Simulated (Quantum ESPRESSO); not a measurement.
# Neighbours in Cs₂SnI₆, shell by shell

Cs₂SnI₆ in the cubic space group Fm3̄m; a = 11.626 Å. This is the relaxed structure, by PBE with D3(BJ) dispersion in Quantum ESPRESSO.

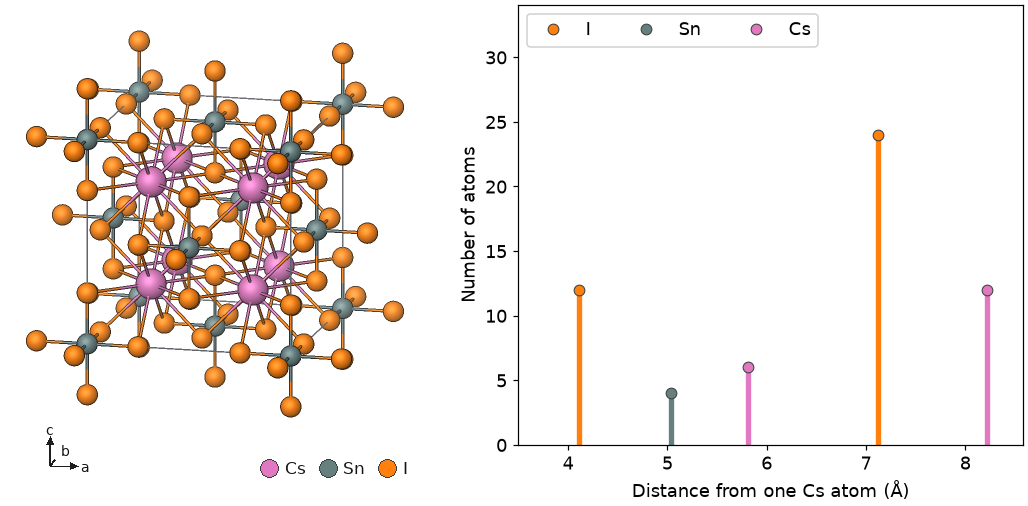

Counting outward from one Cs, the atoms come in shells: 12 I at 4.11 Å, 4 Sn at 5.03 Å, 6 Cs at 5.81 Å and 24 I at 7.12 Å. These are the distances at which a pair distribution function of the crystal peaks. The nearest other Cs atoms lie 5.81 Å away, 1.41 times as far as the first shell.

| distance (Å) | element | atoms |
| --- | --- | --- |
| 4.110 | I | 12 |
| 5.034 | Sn | 4 |
| 5.813 | Cs | 6 |
| 7.120 | I | 24 |
| 8.221 | Cs | 12 |

The run (Quantum ESPRESSO's pw.x, cell relaxation, PBE-D3(BJ), Cs2SnI6, 9 atoms, k-mesh 4×4×4, cutoff 544.2 eV) took 2.8 min on 8 MPI ranks of Arm Neoverse V2, shared host.

[This study's Quantum ESPRESSO runs used version 7.5.]
